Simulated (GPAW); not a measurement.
# Angle-resolved view of monolayer T-SnS2, strain -1 %, part 2 of 2

Aim: the bands that angle-resolved photoemission would see on monolayer T-SnS2, strain -1 %, and the vacuum level. Spin–orbit coupling is left out of the bands unless a step names it.

GPAW 26.7.0; DFT, PBEsol, PAW datasets of GPAW, plane waves, scalar-relativistic.

So far, gap on the k-mesh (eV): step 2 (relaxing the atoms) 1.52.

### Step 3. Layer-resolved bands, DOS and potential

The main run: bands along the zone's path, the DOS and the planar potential.

The input, run.py:

```python
import json
import numpy as np
from ase import Atoms
from ase.parallel import paropen
from gpaw import GPAW, PW, FermiDirac, Mixer, MixerDif, setup_paths

setup_paths.insert(0, '.')
atoms = Atoms(['S', 'Sn', 'S'],
              cell=[[3.60261, 0.0, 0.0], [-1.801305, 3.119952, 0.0], [0.0, 0.0, 17.934]],
              scaled_positions=[[0.333333, 0.666667, 0.582896], [0.0, -0.0, 0.5], [0.666667, 0.333333, 0.417104]],
              pbc=(True, True, True))
params = dict(mode=PW(420),
              xc='PBEsol',
              kpts={'size': (12, 12, 1), 'gamma': True},
              occupations=FermiDirac(0.02),
              nbands=-8,
              maxiter=200,
              txt='gs.txt',
              mixer=Mixer(0.05, 8, 80))
atoms.calc = calc = GPAW(**params)
atoms.get_potential_energy()
ef = calc.get_fermi_level()
nk, ns = len(calc.get_ibz_k_points()), calc.get_number_of_spins()
out = dict(free=atoms.get_potential_energy(force_consistent=True), ef=ef, nel=calc.get_number_of_electrons(), cell=atoms.cell[:], frac=atoms.get_scaled_positions(wrap=False),
           eig=[[calc.get_eigenvalues(k, s) for k in range(nk)] for s in range(ns)], forces=atoms.get_forces(apply_constraint=False))
out['v'] = calc.get_electrostatic_potential().mean(axis=(0, 1))
out['site_potential'] = calc.get_atomic_electrostatic_potentials()
dos = calc.dos(shift_fermi_level=False)
e = ef + np.arange(-30, 12, 0.05)
out['e'], out['dos'] = e - ef, dos.raw_dos(e, width=0.12)
kpts = [[0.333333, 0.333333, 0.0], [0.316667, 0.316667, 0.0], [0.3, 0.3, 0.0], [0.283333, 0.283333, 0.0], ..., [0.35, 0.3, 0.0]]  # list cut here
bands = calc.fixed_density(kpts=kpts, symmetry='off', txt='bands.txt', convergence={'bands': -2})
out['band_e'] = [[bands.get_eigenvalues(k, s) for k in range(len(kpts))] for s in range(ns)]
bands.write('bands.gpw', mode='all')
with paropen('out.json', 'w') as f:
    json.dump(out, f, default=lambda a: a.tolist())
```

The run is started by

```bash
gpaw-setup -f PBEsol S > setup.log
gpaw-setup -f PBEsol Sn > setup.log
OMP_NUM_THREADS=1 mpirun -n 2 gpaw python run.py > run.log
```

Numbers of over 12 decimals in the logs are rounded to 6 here.

Log:

```text
__  _  _
 | _ |_)|_||  |
 |__||  | ||/\| - 26.7.0

units:  Angstrom and eV
cores:  2
OpenMP: True

Versions:

Paths:
        _gpaw.cpython-312-x86_64-linux-gnu.so

Git-hashes:

OMP_NUM_THREADS: 1

Environment variables:
  GPAW_CPUPY:          False
  GPAW_DEBUG:          False
  GPAW_MPI_BACKEND:    cgpaw
  GPAW_MPI_OPTIONS:    None
  GPAW_NO_C_EXTENSION: False
  GPAW_NO_GPU_MPI:     False
  GPAW_TRACE:          False
  GPAW_USE_GPUS:       False

Input parameters:
  mode=PW(ecut=420.0),
  kpts=MonkhorstPack(size=(12, 12, 1), gamma=True),
  maxiter=200,
  mixer=Pulay(name='pulay', nmaxold=8, beta=0.05, weight=80, sigma=0.015, g_ss=None),
  nbands=-8,
  occupations=Occupations(name='fermi-dirac', width=0.02, fixmagmom=False),
  xc=XC(name='PBEsol')

Diagonalizing LCAO Hamiltonian
Converting LCAO to pw mode

         S

       Sn
            S

Atoms  # Å, Bohr magnetons
|   | symbol |         x |        y |         z |    initial magnetic moments |
|---|--------|-----------|----------|-----------|-----------------------------|
| 0 |      S | -0.000002 | 2.079969 | 10.453657 | ( 0.0000,  0.0000,  0.0000) |
| 1 |     Sn |  0.000000 | 0.000000 |  8.967000 | ( 0.0000,  0.0000,  0.0000) |
| 2 |      S |  1.801307 | 1.039983 |  7.480343 | ( 0.0000,  0.0000,  0.0000) |

Unit cell  # Å
| periodic |         x |        y |         z |   lengths |     angles |
|----------|-----------|----------|-----------|-----------|------------|
|      yes |  3.602610 | 0.000000 |  0.000000 |  3.602610 |  90.000000 |
|      yes | -1.801305 | 3.119952 |  0.000000 |  3.602610 |  90.000000 |
|      yes |  0.000000 | 0.000000 | 17.934000 | 17.934000 | 119.999998 |

Number of symmetries: 2
Symmetry operations  # r_c * U_cc + t_c -> r_c
|   | kind |            matrix            |
|---|------|------------------------------|
| 0 |  E   |  1, 0, 0,  0, 1, 0,  0, 0, 1 |
| 1 |  i   | -1, 0, 0,  0,-1, 0,  0, 0,-1 |

BZ-sampling:
  Number of BZ points: 144
  Number of IBZ points: 74

  Monkhorst-Pack size: [12, 12, 1]
  Monkhorst-Pack shift: [0.041667, 0.041667, 0.0]

K-points  # in reciprocal-cell coordinates
|     |                                coordinates |     weight |
|-----|--------------------------------------------|------------|
|   0 | ( -0.00000000,  -0.00000000,   0.00000000) | 0.00694444 |
|   1 | ( -0.00000000,   0.08333333,   0.00000000) | 0.01388889 |
|   2 | ( -0.00000000,   0.16666667,   0.00000000) | 0.01388889 |
|   3 | ( -0.00000000,   0.25000000,   0.00000000) | 0.01388889 |
|   4 | ( -0.00000000,   0.33333333,   0.00000000) | 0.01388889 |
|   5 | ( -0.00000000,   0.41666667,   0.00000000) | 0.01388889 |
|   6 | ( -0.00000000,   0.50000000,   0.00000000) | 0.00694444 |
|   7 | (  0.08333333,  -0.41666667,   0.00000000) | 0.01388889 |
|   8 | (  0.08333333,  -0.33333333,   0.00000000) | 0.01388889 |
|   9 | (  0.08333333,  -0.25000000,   0.00000000) | 0.01388889 |
| ... |                                            |            |
|  73 | (  0.50000000,   0.50000000,   0.00000000) | 0.00694444 |

Plane wave coefficients: 3984
Cutoff: 420.0 eV

Spin-components: 1 (collinear spins)
Bands:           21
Projectors:      16
Spin-degeneracy: 2
Datatype:        complex128

  Storage: CPU
  Wave functions: 96_646_368 bytes (48_323_184 per core)
  Projectors: 105_850_784 bytes (52_925_392 per core)

Parallelization:
  kpt:    2
  domain: 1
  band:   1

Density:
  Valence electrons: 26.0
  Components: 1
  Grid points: [18 18 90]
  Charge: 0.0  # |e|

Potential:
  Grid points: [18 18 90]

species:
  S:
    name:    Sulfur
    Z:       16.0
    valence: 6
    core:    10
    charge:  0.0  # [|e|]
    compensation charges:
      type: gauss
      rc: 0.24  # [Å]
      lmax: 2
    cutoffs:
      filter: 1.77  # [Å]
      core: 1.66  # [Å]
    projectors
    | kind |    occ | energy [eV] | rcut [Å] |
    |------|--------|-------------|----------|
    |   3s |  2.000 |     -17.192 |    0.974 |
    |   3p |  4.000 |      -6.978 |    0.979 |
    |    s |        |      10.020 |    0.974 |
    |    p |        |      20.234 |    0.979 |
    |    d |        |       0.000 |    0.900 |

    Using partial waves for S as LCAO basis

  Sn:
    name:    Tin
    Z:       50.0
    valence: 14
    core:    36
    charge:  0.0  # [|e|]
    compensation charges:
      type: gauss
      rc: 0.38  # [Å]
      lmax: 2
    cutoffs:
      filter: 2.23  # [Å]
      core: 2.35  # [Å]
    projectors
    | kind |    occ | energy [eV] | rcut [Å] |
    |------|--------|-------------|----------|
    |   5s |  2.000 |     -10.584 |    1.201 |
    |   5p |  2.000 |      -3.711 |    1.270 |
    |   4d | 10.000 |     -25.798 |    1.185 |
    |    s |        |      16.628 |    1.201 |
    |    p |        |      23.501 |    1.270 |
    |    d |        |       1.413 |    1.185 |

    Using partial waves for Sn as LCAO basis

Reference energy: -189616.302005  # eV

eigensolver:
  PPCG
  Converge bands: occupied
  niter=2

density mixing:
  Pulay-Mixer
  Linear mixing parameters: 0.05
  Old densities: 8
  Fourier metric: weight=80, sigma=0.015

occupation numbers:
  Fermi-Dirac:
    width: 0.0200  # eV

poisson solver:
  ecut: 3360.0  # eV

xc functional:
  name: PBEsol with 2 nearest neighbor stencil

Initialization done in: 3.446 s

convergence criteria:
- Maximum [total energy] change in last 3 cyles: 0.0005 eV / valence electron
- Maximum integral of absolute [dens]ity change: 0.0001 electrons / valence electron
- Maximum integral of absolute [eigenst]ate change: 4e-08 eV^2 / valence electron
maximum number of iterations: 200

SCF iterations
|iter     |     time |      energy | eigst |  dens |
|---------|----------|-------------|-------|-------|
|iter:   1|          |  -14.757397 | +0.17 |       |
|iter:   2|          |  -14.686278 | -1.50 | -1.16 |
|iter:   3|          |  -14.385038 | -1.89 | -1.20 |
|iter:   4|          |  -14.354859 | -2.45 | -1.45 |
|iter:   5|          |  -14.337884 | -2.57 | -1.59 |
|iter:   6|          |  -14.347208 | -2.74 | -1.93 |
|iter:   7|          |  -14.333916 | -3.08 | -2.05 |
|iter:   8|          |  -14.333974 | -4.59 | -3.01 |
|iter:   9|          |  -14.333982c| -5.20 | -3.06 |
|iter:  10|          |  -14.333959c| -5.59 | -3.30 |
|iter:  11|          |  -14.333963c| -6.47 | -3.79 |
|iter:  12|          |  -14.333963c| -7.42c| -4.25c|

Converged in 12 steps
SCF loop duration: 55.660 s (4.638 s/step)
Energy contributions relative to reference atoms: (reference = -189616.302005)

Energy contributions:
  Kinetic:          22.134820
  Coulomb:         -20.214364
  Zero:              0.052589
  External:          0.000000
  Xc:              -16.307008
  Entropy:          -0.000000
  Spinorbit:         0.000000
  ----------------------------
  Free energy:     -14.333963
  Extrapolated:    -14.333963

dipole moment: (-5.999709, -10.391801, 0.000014)  # |e|*Ang

Fermi level: -1.980
Eigenvalues  # (at kpt = [-0.000, -0.000, 0.000])
| band index |      eig [eV] | occ [0-2] |
|------------|---------------|-----------|
|          0 |       -23.667 |     2.000 |
|        ... |               |           |
|          5 |       -16.658 |     2.000 |
|          6 |       -14.813 |     2.000 |
|          7 |        -8.031 |     2.000 |
|          8 |        -3.986 |     2.000 |
|          9 |        -3.386 |     2.000 |
|         10 |        -3.386 |     2.000 |
|         11 |        -2.976 |     2.000 |
|         12 |        -2.976 |     2.000 |
|         13 |        -0.316 |     0.000 |
|         14 |         0.914 |     0.000 |
|         15 |         2.567 |     0.000 |
|         16 |         2.567 |     0.000 |
|         17 |         3.371 |     0.000 |
|         18 |         3.528 |     0.000 |
|         19 |         4.417 |     0.000 |
|         20 |         5.686 |     0.000 |

Gap: 1.520 eV
Transition (v -> c):
  (s=0, k=22, n=12, [0.17, -0.17, 0.00]) -> (s=0, k=67, n=13, [0.50, -0.00, 0.00])
Direct/indirect transitions are different
Direct gap: 1.820 eV
Transition at: (s=0, k=73, n=12, [0.50, 0.50, 0.00])

Forces  # eV/Ang
|        x |        y |        z |
|----------|----------|----------|
|  0.00001 | -0.00003 |  0.01965 |  # S    0
|  0.00000 |  0.00000 |  0.00000 |  # Sn   1
| -0.00001 |  0.00003 | -0.01965 |  # S    2

Force computation time: 0.304  # s

timing:  # [seconds]
  Total:  101.041  # ━━━━━━━━━━━━━━━━━━━━━━━━━━━━━━━━━━━━━━━━━━━━━━━━━━━━━━━━
  Init:     2.855  # ━╸
  SCF:     55.660  # ━━━━━━━━━━━━━━━━━━━━━━━━━━━━━━━
  Forces:   0.304  #

Max RSS: 351.980  # MiB
```

Run time: 1.7 min. Hardware: 2 MPI ranks of Intel Xeon at 2.80GHz (Skylake/Cascade Lake), shared host; 3.3 min of CPU time.

Numbers from this step:

- Fermi energy: -1.980 eV
- gap on the k-mesh: 1.520 eV
- ionisation potential, upper face: 6.671 eV
- upper vacuum level less the lowest empty level (Kohn–Sham affinity): 5.152 eV
- ionisation potential, lower face: 6.671 eV

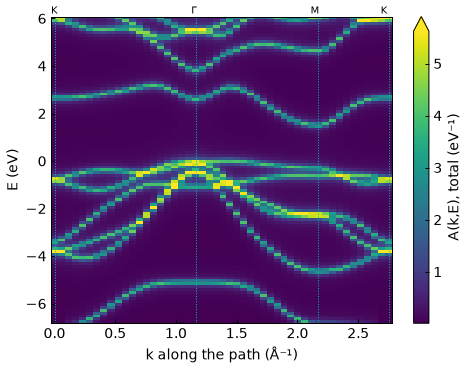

A(k,E), total over k along the path and E. Zero: valence-band maximum.

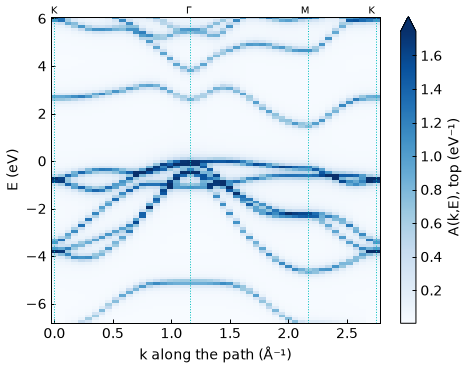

A(k,E), top over k along the path and E. Zero: valence-band maximum.

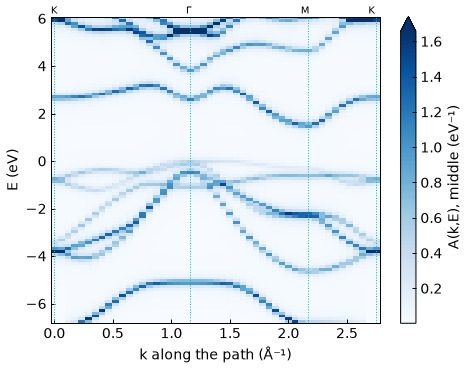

A(k,E), middle over k along the path and E. Zero: valence-band maximum.

Peaks of A(k,E) at the labelled points: for each region the eleven nearest the zero at most, each over 6 % of that point's highest, and the highest may be left out; weight and spread sum the levels within three half widths or 0.3 eV, so near peaks share levels. Peaks of the spectral function, the first 40 of 56 rows:

```tsv
point	weight on	E (eV)	A (1/eV)	weight near the peak	rms spread of levels (eV)
K	total	-3.79	8.122	2	0
K	total	-3.39	4.274	1	0
K	total	-0.81	7.887	2	0
K	total	2.65	3.978	1	0
K	total	5.97	7.961	2	0
K	top	-3.79	2.238	0.549	0
K	top	-3.39	1.415	0.336	0
K	top	-0.81	2.728	0.692	0
K	top	2.65	1.253	0.315	0
K	top	5.97	2.073	0.521	0
K	middle	-3.79	2.3	0.574	0
K	middle	-3.39	0.491	0.102	0
K	middle	-0.81	1.171	0.297	0
K	middle	2.65	1.208	0.304	0
K	middle	5.97	2.921	0.734	0
Γ	total	-5.13	3.941	1	0
Γ	total	-1.07	4.152	1	0
Γ	total	-0.47	8.279	2	0
Γ	total	-0.07	8.274	2	0
Γ	total	2.59	4.01	1	0
Γ	total	3.83	4.009	1	0
Γ	total	5.47	7.99	2	0
Γ	top	-5.13	1.188	0.301	0
Γ	top	-1.07	1.319	0.317	0
Γ	top	-0.47	2.712	0.653	0
Γ	top	-0.07	2.975	0.722	0
Γ	top	2.59	0.863	0.215	0
Γ	top	3.83	0.929	0.232	0
Γ	top	5.47	1.408	0.35	0
Γ	middle	-5.13	1.328	0.337	0
Γ	middle	-1.07	0.699	0.17	0
Γ	middle	-0.47	1.216	0.297	0
Γ	middle	-0.07	0.804	0.19	0
Γ	middle	2.59	1.215	0.304	0
Γ	middle	3.83	1.018	0.253	0
Γ	middle	5.47	3.702	0.935	0
M	total	-4.63	3.994	1	0
M	total	-2.29	6.501	2	0.038
M	total	-0.65	4.207	1	0
M	total	-0.31	4.186	1	0
```

From the valence-band maximum. Planar mean, electrostatic potential against z:

```tsv
z (Å)	planar mean, electrostatic potential (eV)
0	6.67
2	6.67
4	6.67
6	6.28
8	-5.05
10	-5.82
12	6.35
14	6.67
16	6.67
```

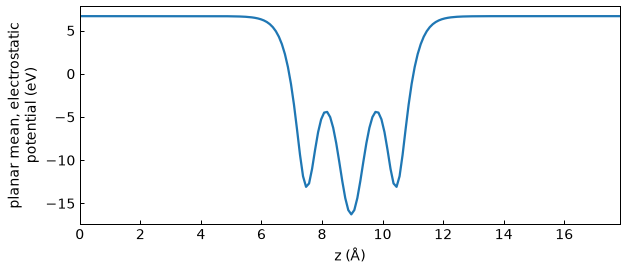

Planar mean, electrostatic potential against z.

The DOS has structure finer than the step of the table below, so its rows give means over 1 eV, whole bins alone (the curve runs from -22.2 to 6.93 eV). Peaks (eV: height): -20.7: 36.6, -11.1: 5.20, -0.7: 5.45, 6.0: 6.44.

The DOS by E, zero at the valence-band maximum; means over each step:

```tsv
E (eV)	DOS (states/eV/cell)
-21	9.63
-20	0.373
-19	0
-18	0
-17	0
-16	0
-15	0
-14	0.157
-13	0.672
-12	1.38
-11	1.79
-10	0
-9	0
-8	0
-7	0.846
-6	0.685
-5	0.634
-4	1.40
-3	1.59
-2	2.02
-1	3.12
0	1.70
1	0.0238
2	0.786
3	1.19
4	0.103
5	1.43
6	3.79
```

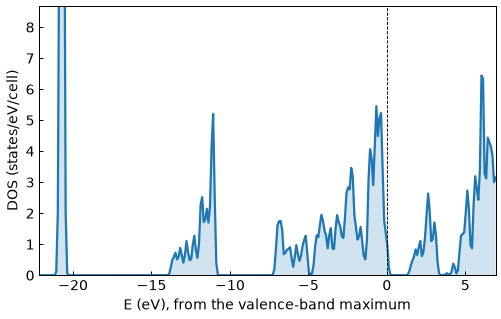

DOS against E. The peaks of deep states run off the scale.

Electrostatic potential energy averaged over the atom's compensation charge by atom:

```tsv
atom	electrostatic potential energy averaged over the atom's compensation charge (eV)
S1	-189
Sn2	-106
S3	-189
```

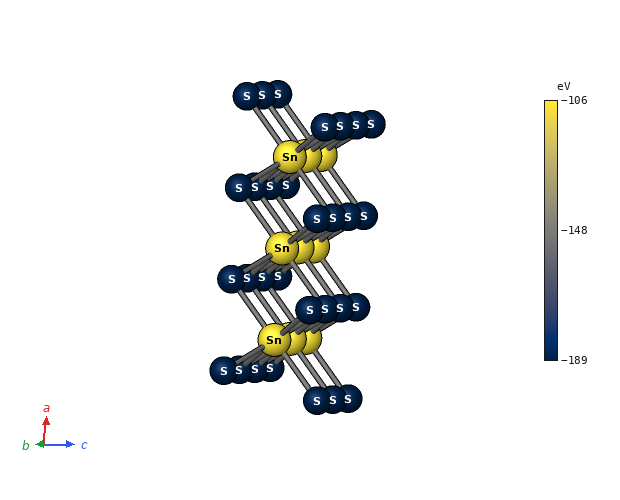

Atoms coloured by electrostatic potential energy averaged over the atom's compensation charge. 2×2×1 cells are drawn. Some periodic images of atoms are drawn too.

States with weight above 0.08 nearest the zero at K of the zone, within the window kept, -7.1 to 6.1 eV (levels that the program groups as degenerate share a row):

```tsv
E (eV)	weight, total	weight, top	weight, middle
-3.79	2.00	0.55	0.57
-3.39	1.00	0.34	0.10
-0.80	2.00	0.69	0.30
2.65	1.00	0.32	0.30
5.97	2.00	0.52	0.73
```

States with weight above 0.08 nearest the zero at Γ of the zone, within the window kept, -7.1 to 6.1 eV (levels that the program groups as degenerate share a row):

```tsv
E (eV)	weight, total	weight, top	weight, middle
-5.12	1.00	0.30	0.34
-1.07	1.00	0.32	0.17
-0.47	2.00	0.65	0.30
-0.06	2.00	0.72	0.19
2.60	1.00	0.21	0.30
3.83	1.00	0.23	0.25
5.48	2.00	0.35	0.94
```

States with weight above 0.08 nearest the zero at M of the zone, within the window kept, -7.1 to 6.1 eV (levels that the program groups as degenerate share a row):

```tsv
E (eV)	weight, total	weight, top	weight, middle
-6.89	1.00	0.20	0.41
-4.62	1.00	0.29	0.22
-2.32	1.00	0.26	0.27
-2.24	1.00	0.32	0.24
-0.65	1.00	0.32	0.18
-0.30	1.00	0.39	0.05
1.52	1.00	0.26	0.34
4.66	1.00	0.27	0.20
6.05	1.00	0.30	0.25
```

The largest force component on a free atom is 0.020 eV/Å, so the atoms are at rest for these settings too.

### Step 4. What came out

| Item | Value |
| --- | --- |
| ionisation potential | 6.67 eV |
| electron affinity (Kohn–Sham) | 5.15 eV |

In words: The valence top of monolayer T-SnS2, strain -1 % lies 6.67 eV below the vacuum and the lowest empty level 5.15 eV. The gap on the path is indirect, from a point between Γ and M to M. The strain counts from the parent's lattice, not from this functional's own. Spin–orbit coupling is left out, which matters for the heavy atoms here. The affinity uses the Kohn–Sham gap, which is too small, so the true affinity is lower and the true ionisation potential usually higher.

[Logs are printed without paths, hosts, clocks, repeated set-up lines and the standing remarks that a program may print on its own settings, such as how far it seeks lower states.]

[Hosts, paths, dates, database ids (printed as entryN), source tags and the programs' standing remarks are cut or masked in the printed files.]

[Maps of the electrostatic potential energy from the unnamed code leave out the sawtooth potential of an applied field or a dipole correction, so their vacuum need not be flat; work functions include it.]
